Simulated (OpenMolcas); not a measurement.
## Multiconfigurational calculation for Cu⁷⁺

Cu⁷⁺. Computed at this level: state-averaged XMS-CASPT2, IPEA shift 0.6, real shift 0.15 hartree, active space 4 electrons in the shell 3d, basis ANO-L-VDZP, non-relativistic scalar Hamiltonian, spin-orbit coupling by RASSI with atomic mean-field integrals (OpenMolcas).

### Input
```
&GATEWAY
Coord
1

Cu 0.0 0.0 0.0
Basis=ANO-L-VDZP
Group=XYZ
NoMove
AngMom=0.0 0.0 0.0
AMFI
&SEWARD
&RASSCF
FileOrb=start.orb
Symmetry=1
Spin=5
nActEl=4 0 0
Inactive=3 6
Ras2=5 0
CIRoot=5 5 1
SDav=5
CIMx=300
Iter=120 100
PrWF=0.3
OrbListing=Nothing
MaxOrb=0
Atom
>>> COPY $Project.JobIph JOB001
&RASSCF
FileOrb=start.orb
Symmetry=1
Spin=3
nActEl=4 0 0
Inactive=3 6
Ras2=5 0
CIRoot=45 45 1
SDav=45
CIMx=300
Iter=120 100
PrWF=0.3
OrbListing=Nothing
MaxOrb=0
Atom
CIOnly
>>> COPY $Project.JobIph JOB002
&RASSCF
FileOrb=start.orb
Symmetry=1
Spin=1
nActEl=4 0 0
Inactive=3 6
Ras2=5 0
CIRoot=50 50 1
SDav=50
CIMx=300
Iter=120 100
PrWF=0.3
OrbListing=Nothing
MaxOrb=0
Atom
CIOnly
>>> COPY $Project.JobIph JOB003
&RASSI
NrOfJobIphs=3 5 35 28
1 2 3 4 5
1 2 3 4 5 6 7 8 9 10 11 12 13 14 15 16 17 18 19 20 21 22 23 24 25 26 27
28 29 30 31 32 33 34 35
1 2 3 4 5 6 7 8 9 10 11 12 13 14 15 16 17 18 19 20 21 22 23 24 25 26 27
28
IphNames
JOB001
JOB002
JOB003
EJob
SpinOrbit
DIPRint=1.0
SOCoupling=1000.0
Subsets=2
MEES
Property=10
'ANGMOM' 1 'ANGMOM' 2 'ANGMOM' 3 'MLTPL  1' 1 'MLTPL  1' 2 'MLTPL  1' 3
'AMFI' 1 'AMFI' 2 'AMFI' 3 'MLTPL  2' 6
SOProperty=3
'ANGMOM' 1 'ANGMOM' 2 'ANGMOM' 3
>>> COPY JOB001 $Project.JobIph
&CASPT2
XMultistate=5 1 2 3 4 5
Frozen=3 6
IPEA=0.6
Shift=0.15
MaxIter=60
WThr=0.0 0.3 0.05
PrWF=0.5
NoMix
>>> COPY JOB002 $Project.JobIph
&CASPT2
XMultistate=35 1 2 3 4 5 6 7 8 9 10 11 12 13 14 15 16 17 18 19 20 21 22
23 24 25 26 27 28 29 30 31 32 33 34 35
Frozen=3 6
IPEA=0.6
Shift=0.15
MaxIter=60
WThr=0.0 0.3 0.05
PrWF=0.5
NoMix
>>> COPY JOB003 $Project.JobIph
&CASPT2
XMultistate=28 1 2 3 4 5 6 7 8 9 10 11 12 13 14 15 16 17 18 19 20 21 22
23 24 25 26 27 28
Frozen=3 6
IPEA=0.6
Shift=0.15
MaxIter=60
WThr=0.0 0.3 0.05
PrWF=0.5
NoMix
```

The file start.orb holds starting orbitals from an earlier step. A driver script formed the levels outside the program, from RASSI's spin-orbit matrix and the CASPT2 energies (for multi-state variants, the effective Hamiltonian), averaged over the components of each term or state. The log and the time are those of the CASPT2 step.

Hardware: 1 CPU thread, shared host.

Run as:
```bash
OMP_NUM_THREADS=1 MOLCAS_MEM=2252 MOLCAS_PROJECT=a pymolcas a.inp > a.log  # once for each step of the input, in one work folder
```

### The program's output (extracts)
```
--- CASPT2 ---
Orbital specifications:
      -----------------------

      Symmetry species                           1   2
                                                ag  au
      Frozen orbitals                            3   6
      Inactive orbitals                          0   0
      Active orbitals                            5   0
      Secondary orbitals                         7  13
      Deleted orbitals                           0   0
      Number of basis functions                 15  19
Type of calculation                        XMS-CASPT2
      Fock operator                              state-average
      IPEA shift                                 0.60
      Real shift                                 0.15
      Imaginary shift                            0.00
      The input orbitals will be transformed to quasi-canonical
      The input states will be rotated to diagonalize the Fock operator
Reference energy:       -1622.9174638545
      E2 (Non-variational):      -0.0149466143
      Shift correction:          -0.0002206651
      E2 (Variational):          -0.0151672794
      Total energy:           -1622.9326311339
      Residual norm:              0.0000000584
      Reference weight:           0.99853
      Contributions to the CASPT2 correlation energy
      Active & Virtual Only:         -0.0149466143
      One Inactive Excited:           0.0000000000
      Two Inactive Excited:           0.0000000000
Reference energy:       -1622.9174638545
      E2 (Non-variational):      -0.0149631232
      Shift correction:          -0.0002211536
      E2 (Variational):          -0.0151842769
      Total energy:           -1622.9326481314
      Residual norm:              0.0000000584
      Reference weight:           0.99853
      Contributions to the CASPT2 correlation energy
      Active & Virtual Only:         -0.0149631232
      One Inactive Excited:           0.0000000000
      Two Inactive Excited:           0.0000000000
::    XMS-CASPT2 Root  1     Total energy:  -1622.93265799
::    XMS-CASPT2 Root  2     Total energy:  -1622.93264850
::    XMS-CASPT2 Root  3     Total energy:  -1622.93263373
::    XMS-CASPT2 Root  4     Total energy:  -1622.93262820
::    XMS-CASPT2 Root  5     Total energy:  -1622.93259841
--- CASPT2 ---
Orbital specifications:
      -----------------------

      Symmetry species                           1   2
                                                ag  au
      Frozen orbitals                            3   6
      Inactive orbitals                          0   0
      Active orbitals                            5   0
      Secondary orbitals                         7  13
      Deleted orbitals                           0   0
      Number of basis functions                 15  19
Type of calculation                        XMS-CASPT2
      Fock operator                              state-average
      IPEA shift                                 0.60
      Real shift                                 0.15
      Imaginary shift                            0.00
      The input orbitals will be transformed to quasi-canonical
      The input states will be rotated to diagonalize the Fock operator
Reference energy:       -1622.7539887404
      E2 (Non-variational):      -0.0138881850
      Shift correction:          -0.0002181057
      E2 (Variational):          -0.0141062907
      Total energy:           -1622.7680950311
      Residual norm:              0.0000001337
      Reference weight:           0.99855
      Contributions to the CASPT2 correlation energy
      Active & Virtual Only:         -0.0138881850
      One Inactive Excited:           0.0000000000
      Two Inactive Excited:           0.0000000000
Reference energy:       -1622.7539887404
      E2 (Non-variational):      -0.0162182322
      Shift correction:          -0.0002600265
      E2 (Variational):          -0.0164782587
      Total energy:           -1622.7704669991
      Residual norm:              0.0000001430
      Reference weight:           0.99827
      Contributions to the CASPT2 correlation energy
      Active & Virtual Only:         -0.0162182322
      One Inactive Excited:           0.0000000000
      Two Inactive Excited:           0.0000000000
::    XMS-CASPT2 Root  1     Total energy:  -1622.76771739
::    XMS-CASPT2 Root  2     Total energy:  -1622.76766757
::    XMS-CASPT2 Root  3     Total energy:  -1622.76757987
::    XMS-CASPT2 Root  4     Total energy:  -1622.76755158
::    XMS-CASPT2 Root  5     Total energy:  -1622.76752923
::    XMS-CASPT2 Root  6     Total energy:  -1622.76748264
::    XMS-CASPT2 Root  7     Total energy:  -1622.76738856
::    XMS-CASPT2 Root  8     Total energy:  -1622.76737814
::    XMS-CASPT2 Root  9     Total energy:  -1622.76734599
::    XMS-CASPT2 Root 10     Total energy:  -1622.76731179
::    XMS-CASPT2 Root 11     Total energy:  -1622.76714815
::    XMS-CASPT2 Root 12     Total energy:  -1622.75436198
::    XMS-CASPT2 Root 13     Total energy:  -1622.75430392
::    XMS-CASPT2 Root 14     Total energy:  -1622.75418685
::    XMS-CASPT2 Root 15     Total energy:  -1622.74715199
::    XMS-CASPT2 Root 16     Total energy:  -1622.74714595
::    XMS-CASPT2 Root 17     Total energy:  -1622.74709903
::    XMS-CASPT2 Root 18     Total energy:  -1622.74705067
::    XMS-CASPT2 Root 19     Total energy:  -1622.74686026
::    XMS-CASPT2 Root 20     Total energy:  -1622.74680320
::    XMS-CASPT2 Root 21     Total energy:  -1622.74667936
::    XMS-CASPT2 Root 22     Total energy:  -1622.72748073
::    XMS-CASPT2 Root 23     Total energy:  -1622.72735205
::    XMS-CASPT2 Root 24     Total energy:  -1622.72733285
::    XMS-CASPT2 Root 25     Total energy:  -1622.72729772
::    XMS-CASPT2 Root 26     Total energy:  -1622.72724741
::    XMS-CASPT2 Root 27     Total energy:  -1622.72723152
::    XMS-CASPT2 Root 28     Total energy:  -1622.72717639
::    XMS-CASPT2 Root 29     Total energy:  -1622.72712823
::    XMS-CASPT2 Root 30     Total energy:  -1622.72706943
--- CASPT2 ---
Orbital specifications:
      -----------------------

      Symmetry species                           1   2
                                                ag  au
      Frozen orbitals                            3   6
      Inactive orbitals                          0   0
      Active orbitals                            5   0
      Secondary orbitals                         7  13
      Deleted orbitals                           0   0
      Number of basis functions                 15  19
Type of calculation                        XMS-CASPT2
      Fock operator                              state-average
      IPEA shift                                 0.60
      Real shift                                 0.15
      Imaginary shift                            0.00
      The input orbitals will be transformed to quasi-canonical
      The input states will be rotated to diagonalize the Fock operator
Reference energy:       -1622.6722511834
      E2 (Non-variational):      -0.0136346601
      Shift correction:          -0.0002180719
      E2 (Variational):          -0.0138527321
      Total energy:           -1622.6861039154
      Residual norm:              0.0000001019
      Reference weight:           0.99855
      Contributions to the CASPT2 correlation energy
      Active & Virtual Only:         -0.0136346601
      One Inactive Excited:           0.0000000000
      Two Inactive Excited:           0.0000000000
Reference energy:       -1622.6722511834
      E2 (Non-variational):      -0.0142204352
      Shift correction:          -0.0002293773
      E2 (Variational):          -0.0144498125
      Total energy:           -1622.6867009959
      Residual norm:              0.0000000893
      Reference weight:           0.99847
      Contributions to the CASPT2 correlation energy
      Active & Virtual Only:         -0.0142204352
      One Inactive Excited:           0.0000000000
      Two Inactive Excited:           0.0000000000
::    XMS-CASPT2 Root  1     Total energy:  -1622.68512167
::    XMS-CASPT2 Root  2     Total energy:  -1622.68505097
::    XMS-CASPT2 Root  3     Total energy:  -1622.68502643
::    XMS-CASPT2 Root  4     Total energy:  -1622.68497529
::    XMS-CASPT2 Root  5     Total energy:  -1622.68492778
::    XMS-CASPT2 Root  6     Total energy:  -1622.68487747
::    XMS-CASPT2 Root  7     Total energy:  -1622.68484817
::    XMS-CASPT2 Root  8     Total energy:  -1622.68481826
::    XMS-CASPT2 Root  9     Total energy:  -1622.68478942
::    XMS-CASPT2 Root 10     Total energy:  -1622.68476528
::    XMS-CASPT2 Root 11     Total energy:  -1622.68472723
::    XMS-CASPT2 Root 12     Total energy:  -1622.68455444
::    XMS-CASPT2 Root 13     Total energy:  -1622.68447836
::    XMS-CASPT2 Root 14     Total energy:  -1622.67619478
::    XMS-CASPT2 Root 15     Total energy:  -1622.67618157
::    XMS-CASPT2 Root 16     Total energy:  -1622.67605320
::    XMS-CASPT2 Root 17     Total energy:  -1622.67602667
::    XMS-CASPT2 Root 18     Total energy:  -1622.67595655
::    XMS-CASPT2 Root 19     Total energy:  -1622.67587697
::    XMS-CASPT2 Root 20     Total energy:  -1622.67574077
::    XMS-CASPT2 Root 21     Total energy:  -1622.67568462
::    XMS-CASPT2 Root 22     Total energy:  -1622.67557403
::    XMS-CASPT2 Root 23     Total energy:  -1622.63726077
::    XMS-CASPT2 Root 24     Total energy:  -1622.61583076
::    XMS-CASPT2 Root 25     Total energy:  -1622.61551023
::    XMS-CASPT2 Root 26     Total energy:  -1622.61546279
::    XMS-CASPT2 Root 27     Total energy:  -1622.61541449
::    XMS-CASPT2 Root 28     Total energy:  -1622.61527103
```

### Spin-orbit levels, grouped by J and assigned

| Configuration | Level | E (cm⁻¹) | LS purity (%) | Landé g |
| --- | --- | --- | --- | --- |
| 3d⁴ | ⁵D₀ | 0 | 99 | – |
| 3d⁴ | ⁵D₁ | 394 | 100 | 1.501 |
| 3d⁴ | ⁵D₂ | 1,136 | 100 | 1.501 |
| 3d⁴ | ⁵D₃ | 2,165 | 100 | 1.500 |
| 3d⁴ | ⁵D₄ | 3,431 | 100 | 1.500 |
| 3d⁴ | ³P₀ | 37,210 | 98 | – |
| 3d⁴ | ³H₄ | 37,240 | 96 | 0.811 |
| 3d⁴ | ³H₅ | 38,120 | 97 | 1.038 |
| 3d⁴ | ³H₆ | 39,020 | 99 | 1.166 |
| 3d⁴ | ³P₁ | 39,530 | 99 | 1.498 |
| 3d⁴ | ³F₂ | 42,290 | 99 | 0.669 |
| 3d⁴ | ³F₃ | 42,330 | 87 | 1.042 |
| 3d⁴ | ³F₄ | 42,740 | 87 | 1.221 |
| 3d⁴ | ³P₂ | 43,270 | 99 | 1.497 |
| 3d⁴ | ³G₃ | 46,910 | 87 | 0.792 |
| 3d⁴ | ³G₄ | 47,770 | 87 | 1.066 |
| 3d⁴ | ³G₅ | 48,390 | 97 | 1.196 |
| 3d⁴ | ¹I₆ | 56,790 | 99 | 1.001 |
| 3d⁴ | ¹G₄ | 59,270 | 96 | 1.004 |
| 3d⁴ | ³D₃ | 59,580 | 100 | 1.334 |
| 3d⁴ | ³D₂ | 59,800 | 97 | 1.165 |
| 3d⁴ | ³D₁ | 60,170 | 100 | 0.502 |

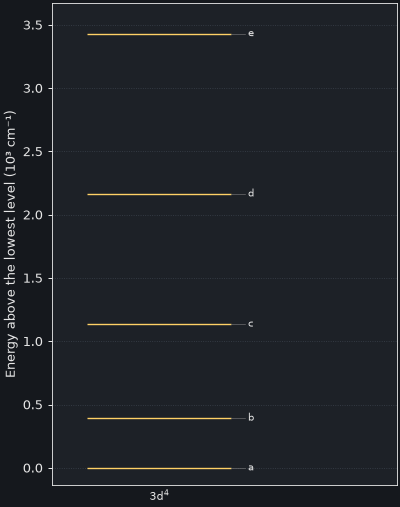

Fig. 1: The lowest computed levels of Cu⁷⁺, 5 of them lettered. a: 3d⁴ ⁵D₀ at 0; b: 3d⁴ ⁵D₁ at 394 cm⁻¹; c: 3d⁴ ⁵D₂ at 1,140 cm⁻¹; d: 3d⁴ ⁵D₃ at 2,170 cm⁻¹; e: 3d⁴ ⁵D₄ at 3,430 cm⁻¹.

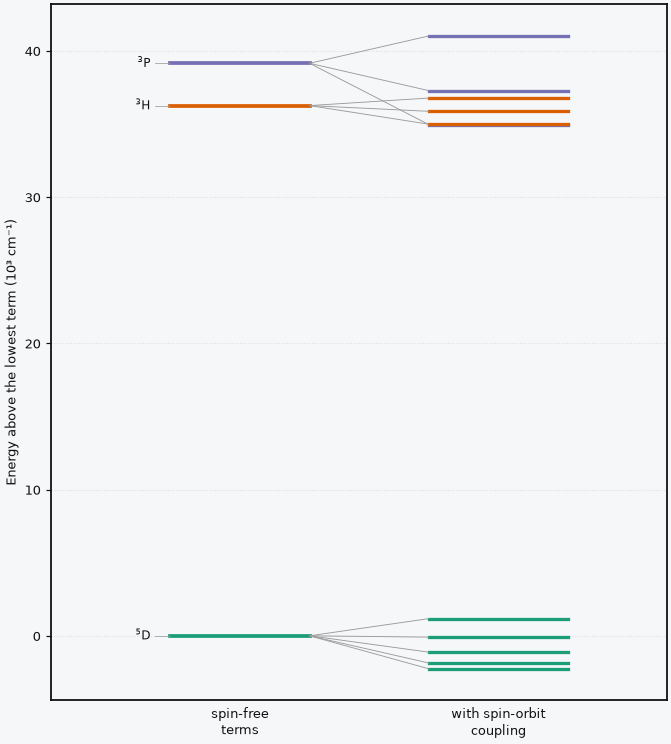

Fig. 2: Terms of Cu⁷⁺ without and with spin-orbit coupling; the J values are left off. ⁵D (at 0) splits over 3,430 cm⁻¹ into J = 0, 1, 2, 3, 4 from the bottom up (normal); ³H (at 36,300 cm⁻¹) splits over 1,790 cm⁻¹ into J = 4, 5, 6 from the bottom up (normal); ³P (at 39,100 cm⁻¹) splits over 6,060 cm⁻¹ into J = 0, 1, 2 from the bottom up (normal). The ground level lies 2,260 cm⁻¹ below the lowest term.

### Key numbers

| quantity | value |
| --- | --- |
| outcome | converged |
| lowest level | 3d⁴ ⁵D₀ |
| first excited level | 3d⁴ ⁵D₁, 394 cm⁻¹ |
| energy of the lowest spin-free term | −1622.93263 hartree |
| energy of the lowest spin-orbit level | −1622.94291 hartree |
| CASPT2 correlation energy | −0.0152 hartree |
| largest spread among components of a term | 140.9 cm⁻¹ |
| lowest reference weight | 0.998 |
| wall time | 3.1 s |

### Remarks

The components of ¹I, which symmetry makes degenerate, are split by 141 cm⁻¹ in CASPT2, and those of 5 more by over 50 cm⁻¹. This is an artefact; the levels of such states rest on averages and are uncertain by about as much. To bear in mind: small basis contracted for the neutral atom, rough for a high charge; only configurations of the active space are included; levels of higher terms that fall inside the range are not drawn.
